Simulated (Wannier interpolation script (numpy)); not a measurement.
# Spin Hall conductivity of ZrC by two programs

ZrC, cubic, space group Fm3̄m (No. 225); a = 4.730 Å. The same cell went through two programs with PBE and spin–orbit coupling: the unnamed code with PAW potentials and a cutoff of 420 eV, Quantum ESPRESSO with norm-conserving potentials and 1143 eV. Both sets of Wannier functions (5 × 5 × 5 k-points) were summed by one script, so the plot compares the states and their Wannier functions, not the sum. σ^z_xy is the flow along x of spin along z, driven by a field along y. Values are in (ħ/e) S/cm and double in the other common unit, ħ/2e.

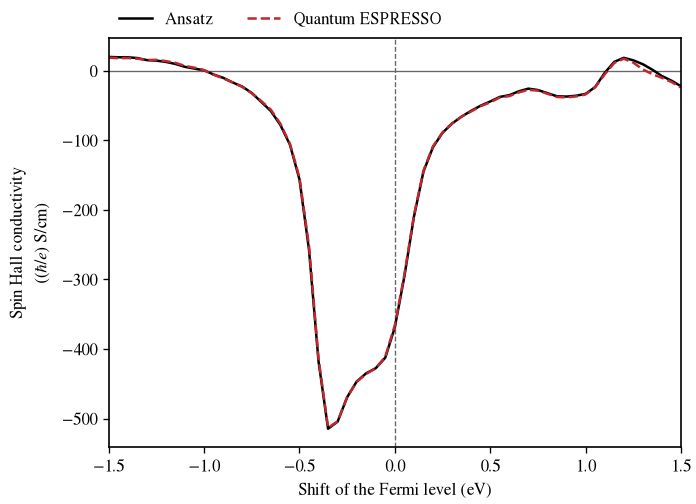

At the Fermi level the spin Hall conductivity σ^z_xy is −369 with the unnamed code and −366 (ħ/e) S/cm with Quantum ESPRESSO. Over the range shown the curves lie at most 8 (ħ/e) S/cm apart, at +1.30 eV, or 1 % of the largest value. The sum holds the intrinsic contribution only, without scattering.

Values given without a source come from calculations.

Wall times in the study that this comes from, which may hold more runs than are used here (PBE, spin-orbit, ZrC, 2 atoms), on shared hosts:

| program | run | k-mesh | cutoff | hardware | wall time |
| --- | --- | --- | --- | --- | --- |
| Wannier interpolation script | sums over meshes up to 90×90×90 | 5×5×5 | 420 eV | 2 threads of Arm Neoverse V2 | 43 s |
| Quantum ESPRESSO's pw.x | SCF | 8×8×8 | 1142.9 eV | 2 MPI ranks of Arm Neoverse V2 | 33 s |
| Quantum ESPRESSO's pw.x | states at fixed density | 5×5×5 | 1142.9 eV | 2 MPI ranks of Arm Neoverse V2 | 3.5 min |
| Wannier interpolation script | sums over meshes up to 90×90×90 | 5×5×5 | 1142.9 eV | 2 threads of Arm Neoverse V2 | 40 s |

Each time is that of one step. Some steps read the files of earlier runs, which need not all be listed here.
